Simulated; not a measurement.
# Structure of Ti₃Zn₂O₈

Ti₃Zn₂O₈, cubic, space group P4₃32 (No. 212); a = 8.358 Å. This is the relaxed structure, by PBEsol.

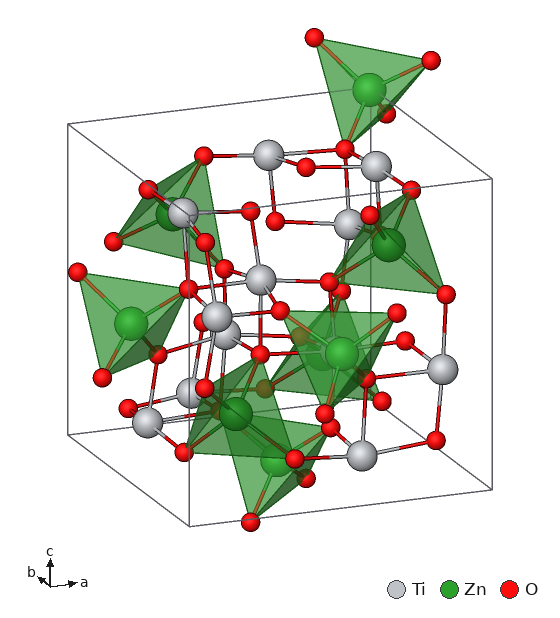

The Zn atoms sit inside the shaded polyhedra. The frame is the conventional cell. Atoms beyond the cell are drawn where they complete the neighbours of those inside.

Each Ti has six O neighbours, two at 1.86 Å and four at 1.98–2.05 Å. Around each Zn lie four O, at the corners of a tetrahedron, 1.94–1.96 Å away. No two ZnO₄ tetrahedra have an atom in common. The bonds link all atoms into one three-dimensional net.

The conventional cell holds 4 formula units in 583.8 Å³, which makes a density of 4.58 g/cm³. The run says nothing on whether this crystal structure is the stable one.

The run (cell relaxation, PBEsol, Ti3Zn2O8, 52 atoms, k-mesh 3×3×3, cutoff 420 eV) took 3.4 min on 4 threads of Arm Neoverse V2, shared host.
